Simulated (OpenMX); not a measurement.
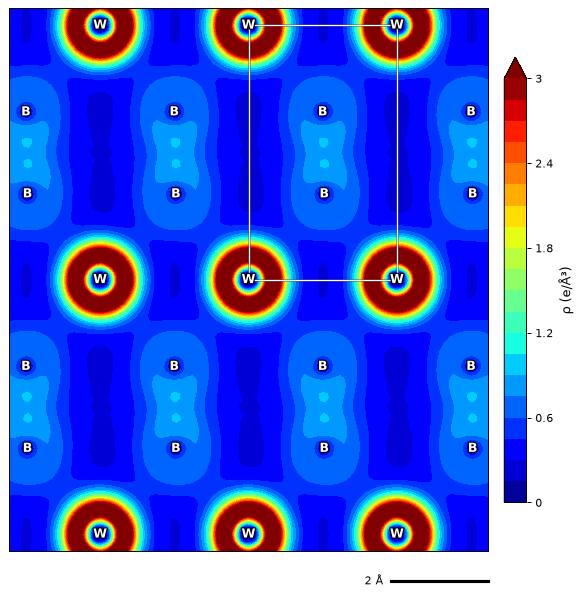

Figure 1: B2W. Valence charge density (pseudo) on the (110) plane of the conventional cell.

Space group P1; changed on purpose from its base cell (atoms moved at random by about 0.05 A); not relaxed (largest force 1.0 eV/Å); computed pressure about 38 GPa in this cell.

Method: OpenMX Kohn-Sham DFT of a periodic cell, PBE, OpenMX 2013 PBE set in OpenMX 3.8.5.

In a pseudopotential calculation such maps are meaningful between the atoms, not at the nuclei.

### Interpret the plot.

The section cuts through W and B sites.
B–B (1.69 Å): ρ at the midpoint is about 0.89 e/Å³.
B–W (2.31 Å): ρ is about 0.53 e/Å³ halfway.
Between the atoms the lowest density in this plane is 0.26 e/Å³.

Timing: the PBE single point behind this (3 atoms in its input) needed 7.4 min on one thread of Intel Xeon 6975P-C (Granite Rapids). The command was `openmx B2W.dat -nt 1 > B2W.std`. The host was shared, so the time is rough.
